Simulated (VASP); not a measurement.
# The band structure of SnS, by element

SnS (space group Fm3̄m, No. 225), with a = 5.800 Å. Computed with LDA in VASP (a plane-wave cutoff of 350 eV and 6 × 6 × 6 k-points). The size of the dots shows how much of each state lies on each element, as shares of the weight projected on atoms.

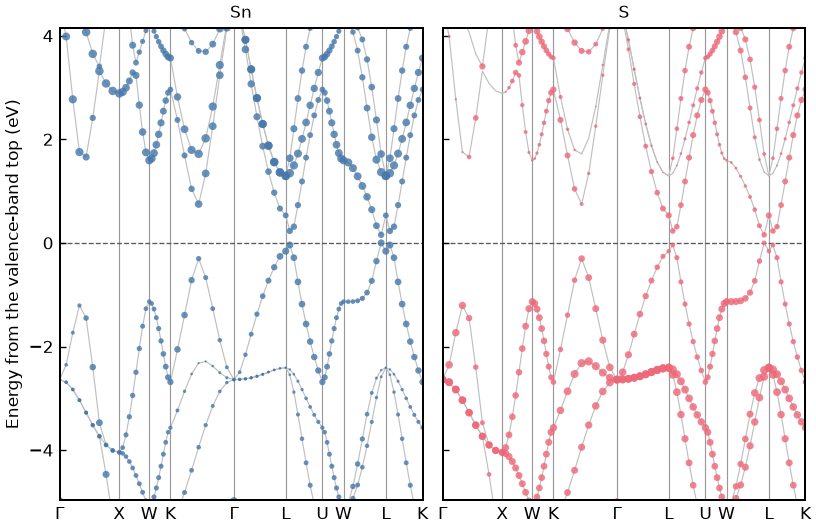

At the valence-band top, between L and W (about 11 % of the way from L), 68 % of the weight lies on Sn and 32 % on S. At the conduction-band bottom, between L and W (about 11 % of the way from L), 57 % of the weight lies on Sn and 43 % on S. Both band edges lie between L and W (about 11 % of the way from L) on this path. The gap is 0.16 eV and direct on this path, to within 0.01 eV. No spin–orbit coupling is included, which for Sn changes the bands noticeably.

The run (VASP, SCF and bands, LDA, SnS, 2 atoms, k-mesh 6×6×6, cutoff 350 eV) took 24 s on 4 MPI ranks of AMD EPYC 7R43 (Zen 3), shared host.
